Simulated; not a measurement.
# The energy per atom of MgB2 (P6/mmm)

A reference phase for chemical potentials: MgB2 (P6/mmm).

Main program and level: unnamed code; plane-wave PAW DFT, r2SCAN; relaxation of a reference phase for chemical potentials; PAW set soft_1.

## Step 1: Starting point

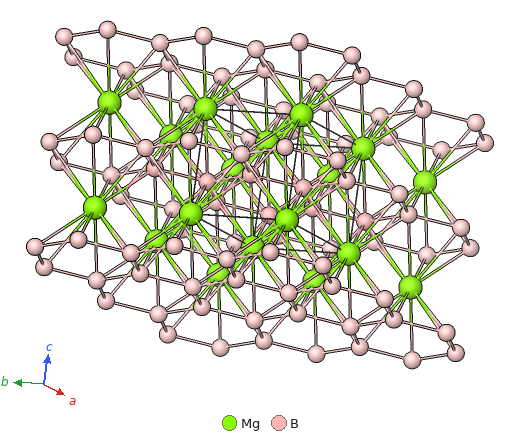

The cell as given, from a free direction (magnesium green, boron pink). 2×2×1 cells are drawn. Some periodic images of atoms are drawn too.

## Step 2: Reference phase

Cell and atoms are relaxed together, until forces and stress fall under their thresholds.

File r2scan/input.yaml:

```yaml
crystal:
  lattice:
    - [3.0627621, 0.0, 0.0]
    - [-1.531381, 2.6524298, 0.0]
    - [0.0, 0.0, 3.5208705]
  atoms:
    - { symbol: Mg, position: [0.0, 0.0, 0.0] }
    - { symbol: B, position: [0.66666667, 0.33333333, 0.5] }
    - { symbol: B, position: [0.33333333, 0.66666667, 0.5] }
basis:
  ecutwfc: 500
  xc_grid: 2
hamiltonian:
  xc: r2scan
  pseudopotentials: { kind: paw, paw: { folder: soft_1 } }
kpoints:
  mp_grid: { grid: [14, 14, 11] }
scf:
  occupations: { method: fermi_dirac, width: 0.05 }
  max_iter: 150
output:
  forces: true
  stress: true
relax:
  f_tol: 0.01
  max_steps: 60
  cell: {}
checkpoint:
  write: "../r2scan.run"
  compress: false
  write_wavefunctions: false
  write_every: 100000
```

Command:

```sh
$ dft run input.yaml --threads 4 --pin off --max-ram 6594MiB --backend cpu --events-out ev --progress --plain --runs-dir out
```

Numbers of over 12 decimals in the logs are rounded to 6 here.

Log:

```text
[... repeated set-up lines and file paths are left out, and long positions are rounded to six places ...]
Engine: dft, aarch64-unknown-linux-gnu
Pseudopotentials: kind: paw
Pseudopotential: Mg, paw, valence charge 10, recommended cutoff 500 eV (meta_gga), soft_1/Mg.paw
Pseudopotential: B, paw, valence charge 3, recommended cutoff 500 eV (meta_gga), soft_1/B.paw
Functional definition: r2SCAN
  parameter k0 = 0.174
  parameter k1 = 0.065
  parameter a1 = 4.9479
  exchange = r2scan_x(k0 = k0, k1 = k1, a1 = a1)
  correlation = r2scan_c
Crystal: 3 atoms, lattice volume = 28.603 Å³
Basis set: ecut = 500 eV, 745 PW (Γ), exchange–correlation on 48×48×54 points (8 copies of the dense FFT grid, shifted against one another)
Bands: 12, of which v1, the nominal top of the filled ones, is band 8 counted from 1 (7 counted from 0)
Symmetry: 24 space group operations
Space group: P6/mmm (ITA 191), of the structure as read, at distance tolerance 3.1e-5 Å
k-points: 144 of 2156
Non-local potential: Mg, projectors of the file, l = 0: 3, l = 1: 2, l = 2: 1
Non-local potential: B, projectors of the file, l = 0: 2, l = 1: 2, l = 2: 1
PAW form: soft (Blöchl's): semilocal exchange-correlation on the pseudo side does not see the compensation charge
PAW frozen core: Mg, regenerated for the run's functional (the file was generated under x = pbe(κ = 0.804, μ = 0.219515), c = pbe(β = 0.066725))
PAW frozen core: B, regenerated for the run's functional (the file was generated under x = pbe(κ = 0.804, μ = 0.219515), c = pbe(β = 0.066725))
PAW one-centre angular grid: Mg, 302 points (default); XC on 224 Gauss nodes
PAW one-centre angular grid: B, 302 points (default); XC on 223 of its mesh's 2233 points in the sphere
Initial density: superposition of atomic densities (chi_scale 0.1, normalization cell, long waves kept (reshape's long-wave potential 0.00 eV rms))
Initial wavefunctions: pseudopotential atomic-orbital guess
Functional: x = r2scan, c = r2scan; τ floored in thin density (d = 2e-4 eV/Å³)
SCF iter   1: F=—  HF=-2240.687518 eV  |F-HF|=—  |Δ(HF+E_count)|=         —  Δρ=7.64e-2  dr2=2.70e0  dr2_τ=3.44e-1  ethr=3.10e-3  ⟨swp⟩=5.8  Hψ=10222  notcnv=0
preconditioner: auto → none  [metal: Δε(μ)=0.047 eV  Ē_g=12.534 eV  σ=0.050 eV  W_gap=0.22  n_scr=8 (ndim 8)  ℏωp=19.6 eV  f_vac=0.000  D(μ)=0.38/eV (n_scr^D=0)  sad-step TF]
SCF iter   2: F=—  HF=-2240.338856 eV  |F-HF|=—  |Δ(HF+E_count)|=   3.49e-1  Δρ=4.71e-2  dr2=1.15e0  dr2_τ=4.18e-3  ethr=3.10e-3  ⟨swp⟩=2.6  Hψ=3822  notcnv=0  defer=1
SCF iter   3: F=—  HF=-2240.054807 eV  |F-HF|=—  |Δ(HF+E_count)|=   2.84e-1  Δρ=9.57e-3  dr2=2.29e-2  dr2_τ=1.03e-3  ethr=3.10e-3  ⟨swp⟩=3.1  Hψ=3371  notcnv=0  defer=1
SCF iter   4: F=—  HF=-2240.050124 eV  |F-HF|=—  |Δ(HF+E_count)|=   4.68e-3  Δρ=2.03e-3  dr2=7.33e-4  dr2_τ=1.36e-5  ethr=1.43e-4  ⟨swp⟩=2.6  Hψ=3909  notcnv=0  defer=1
SCF iter   5: F=—  HF=-2240.050961 eV  |F-HF|=—  |Δ(HF+E_count)|=   8.37e-4  Δρ=2.79e-4  dr2=1.54e-5  dr2_τ=4.58e-7  ethr=4.58e-6  ⟨swp⟩=2.0  Hψ=2714  notcnv=0  defer=1
SCF iter   6: F=—  HF=-2240.050979 eV  |F-HF|=—  |Δ(HF+E_count)|=   1.79e-5  Δρ=5.52e-5  dr2=1.82e-6  dr2_τ=2.58e-8  ethr=9.60e-8  ⟨swp⟩=2.0  Hψ=2765  notcnv=0  defer=1
SCF iter   7: F=-2240.050979 eV  HF=-2240.050979 eV  |F-HF|=7.43e-9  |Δ(HF+E_count)|=   4.03e-7  Δρ=8.21e-6  dr2=1.28e-8  dr2_τ=2.35e-10  ethr=6.25e-10  ⟨swp⟩=3.4  Hψ=6947  notcnv=0
SCF 1 converged in 7 iterations: F = -2240.050979 eV  dr2 = 1.28e-8
  greatest PAW one-centre occupation: 1.000 electrons in one spin orbital (limit 2), on the Mg atom at site 0 (counted from 0), in its partial waves of l = 0
relax step   1: F+E_penalty+E_count = -2240.05097940 eV  Δ(F+E_penalty+E_count) = +0.000e0 eV  max|allowed force component| = 1.419e-16 eV/Å  Δτ_max = 0.0000 Å  P = +0.515 GPa  Ω = 28.603 Å³  (7 SCF iters, dr2 threshold 1.00e-7 eV, accepted)
[... the SCF cycles and remarks between the steps are left out from here to the last step ...]
relax step   2: F+E_penalty+E_count = -2240.05168135 eV  Δ(F+E_penalty+E_count) = -7.020e-4 eV  max|allowed force component| = 2.220e-16 eV/Å  Δτ_max = 0.0000 Å  P = +0.193 GPa  Ω = 28.617 Å³  energy of the carried Pulay correction = -6.887e-8 eV  (4 SCF iters, dr2 threshold 3.00e-7 eV, accepted)
relax step   3: F+E_penalty+E_count = -2240.05169718 eV  Δ(F+E_penalty+E_count) = -1.584e-5 eV  max|allowed force component| = 2.714e-16 eV/Å  Δτ_max = 0.0000 Å  P = +0.060 GPa  Ω = 28.640 Å³  energy of the carried Pulay correction = -3.440e-6 eV  (2 SCF iters, dr2 threshold 1.33e-7 eV, accepted)
relax step   4: F+E_penalty+E_count = -2240.05169765 eV  Δ(F+E_penalty+E_count) = -4.699e-7 eV  max|allowed force component| = 1.110e-16 eV/Å  Δτ_max = 0.0000 Å  P = +0.001 GPa  Ω = 28.651 Å³  energy of the carried Pulay correction = -5.289e-6 eV  (3 SCF iters, dr2 threshold 1.06e-8 eV, accepted)
Initial wavefunctions: pseudopotential atomic-orbital guess (no wavefunctions were taken with the density)
iter 1 solved again at ethr=1.66e-8 eV; its pass at ethr=3.10e-3 eV (dr2=2.66e-6 eV) is discarded
SCF iter   1: F=—  HF=-2240.051698 eV  |F-HF|=—  |Δ(HF+E_count)|=         —  Δρ=5.04e-5  dr2=2.07e-8  dr2_τ=2.19e-9  ethr=1.66e-8  ⟨swp⟩=3.7  Hψ=15890  notcnv=0
SCF iter   2: F=—  HF=-2240.051701 eV  |F-HF|=—  |Δ(HF+E_count)|=   3.26e-6  Δρ=2.52e-5  dr2=5.48e-9  dr2_τ=3.94e-8  ethr=1.30e-10  ⟨swp⟩=2.0  Hψ=2534  notcnv=0
SCF iter   3: F=—  HF=-2240.051702 eV  |F-HF|=—  |Δ(HF+E_count)|=   9.01e-7  Δρ=6.11e-7  dr2=8.09e-11  dr2_τ=7.73e-12  ethr=3.43e-11  ⟨swp⟩=2.0  Hψ=2733  notcnv=0
SCF iter   4: F=-2240.051702 eV  HF=-2240.051702 eV  |F-HF|=2.50e-11  |Δ(HF+E_count)|=  5.87e-11  Δρ=2.45e-7  dr2=7.83e-12  dr2_τ=1.16e-12  ethr=1.00e-12  ⟨swp⟩=5.9  Hψ=7154  notcnv=0
SCF 5 converged in 4 iterations: F = -2240.051702 eV  dr2 = 7.83e-12
relax step   5: F+E_penalty+E_count = -2240.05170175 eV  Δ(F+E_penalty+E_count) = -4.100e-6 eV  max|allowed force component| = 7.401e-17 eV/Å  Δτ_max = 0.0000 Å  P = +0.001 GPa  Ω = 28.651 Å³  stress off target by 8.70e-4 GPa  SCF on the basis re-selected at this cell (its energy is not comparable with the rows above)  (4 SCF iters)
basis re-selected at this cell: Δ(F+E_penalty+E_count) = -4.100e-6 eV, ΔP = -0.000 GPa vs the last step (what re-selecting the basis moved, of the pressure what is left beyond the Pulay correction that the steps carried, after the strain that the cell walked [...]
SCF converged after 4 iterations
Free energy (F): -2240.051702 eV
Harris-Foulkes:  -2240.051702 eV  (|F-HF|=2.50e-11)
Internal energy: -2240.045620 eV  (E = F + TS)
E sigma→0 (E₀):  -2240.048661 eV
Entropy (-TS):   -0.006082 eV (-2.027 meV/atom)
Fermi energy:    9.364214 eV
--- Per-component energies (eV) ---
  E_band       = -308.739573
  E_kinetic    = 168.676541
  E_local      = -1603.291213  (includes V_loc(G=0)·N_el)
  E_nonlocal   = 210.994591
  E_hartree    = 546.054108
  E_xc         = -89.484524
  E_vxc        = -119.976963  (∫ρ·V_xc dr)
  E_paw        = -463.585424  (= ΣΔE_a)
  E_vpaw       = -63.396295  (= ΣTr[D̂ρ^β])
  E_aug_tail   = -0.000023  (compensation charges beyond the density's cutoff)
  E_vtau       = 6.145536  (kinetic-family band-sum trace: ∫τ·v_τ [+ j·A + Jᵃ·Aᵃ] dr)
  E_ewald      = -1009.346584
  E_core_change = -0.063093  (= ΣΔE_core)
  E_smearing   = -0.006082  (= −TS)
  E_closure    = -0.000000  (closes the sum)
  Σ components = -2240.051702   (vs F -2240.051702, Δ=0.00e0)
--- Forces (eV/Å), atoms counted from 1 ---
  atom   1  Mg     0.00000000     0.00000000     0.00000000
  atom   2  B      0.00000000    -0.00000000     0.00000000
  atom   3  B     -0.00000000     0.00000000    -0.00000000
  max |Σ_I F_I| component: 8.33e-17 eV/Å
--- Stress (GPa, compression-positive) ---
        0.000870       0.000000       0.000000
        0.000000       0.000870       0.000000
        0.000000       0.000000       0.000363
  P = ⅓ Tr σ = 0.0007 GPa (0.007 kbar)
--- Relaxed structure (4 steps of the walk, 4 accepted, 1 SCFs on fresh bases) ---
  F+E_penalty+E_count = -2240.05170175 eV   max|allowed force component| = 7.401e-17 eV/Å   (the final SCF, on the basis selected at the relaxed cell)
  cell:  # Å, volume = 28.6514 Å³
    - [3.070564, -2.8941050557720265e-8, 0]
    - [-1.535282, 2.659187, 0]
    - [0, 0, 3.508962]
  atoms:
    - { symbol: Mg, position: [0, 0, 0] }
    - { symbol: B, position: [0.666667, 0.333333, 0.500000] }
    - { symbol: B, position: [0.333333, 0.666667, 0.500000] }
```

Wall time 5.4 s (4 threads of Arm Neoverse V2, shared host); peak memory 0.36 GiB.

The steps of the relaxation:

| step | energy less that of the first step (eV) | largest force component (eV/Å) | pressure (GPa) | volume (Å³) |
| --- | --- | --- | --- | --- |
| 1 | 0.0000 | 0.0000 | 0.52 | 28.60 |
| 2 | -0.0007 | 0.0000 | 0.19 | 28.62 |
| 3 | -0.0007 | 0.0000 | 0.06 | 28.64 |
| 4 | -0.0007 | 0.0000 | 0.00 | 28.65 |
| 5* | -0.0007 | 0.0000 | 0.00 | 28.65 |

Relaxation steps marked * repeat the geometry before them on a plane-wave basis chosen anew for their cell, so energy and pressure can jump there.

The run keeps the 24 symmetry operations that it works with, so distortions that break them were not tested.

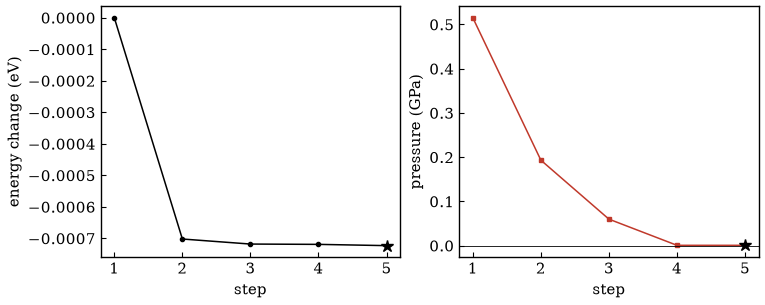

Energy and pressure along the relaxation. Stars mark steps on a basis chosen anew.

| conventional cell, symmetrised | before | after | change |
| --- | --- | --- | --- |
| a (Å) | 3.063 | 3.071 | +0.3 % |
| b (Å) | 3.063 | 3.071 | +0.3 % |
| c (Å) | 3.521 | 3.509 | -0.3 % |
| volume (Å³/atom) | 9.53 | 9.55 | +0.2 % |

The relaxed structure:

```xyz
3
Lattice="3.0706 0.0000 0.0000 -1.5353 2.6592 0.0000 0.0000 0.0000 3.5090" Properties=species:S:1:pos:R:3 pbc="T T T"
Mg    0.0000    0.0000    0.0000
B     1.5353    0.8864    1.7545
B     0.0000    1.7728    1.7545
```

Numbers from this step:

* energy per atom on the program's zero: -746.6829 eV

The relaxation ends with a pressure of 0.00 GPa.

## Step 3: What came out

| Quantity | Value |
| --- | --- |
| formation energy from Mg (hcp) and B (alpha-rhombohedral (B12)) | -0.178 eV/atom |
| volume per atom, start and end | 9.53 and 9.55 Å³ |
| cell vectors at the end, lengths | 3.071, 3.071, 3.509 Å |

What this shows: The cell grew by 0.2 % in volume. The energy per atom is on the program's own zero and has a meaning only in differences between runs alike.

[Logs are printed without paths, hosts, clocks, repeated set-up lines and the standing remarks that a program may print on its own settings, such as how far it seeks lower states.]

[Elemental Th, Pa, Ac and Ra were run at their measured lattice, without relaxation.]

[Hosts, paths, dates, database ids (printed as entryN), source tags and the programs' standing remarks are cut or masked in the printed files.]
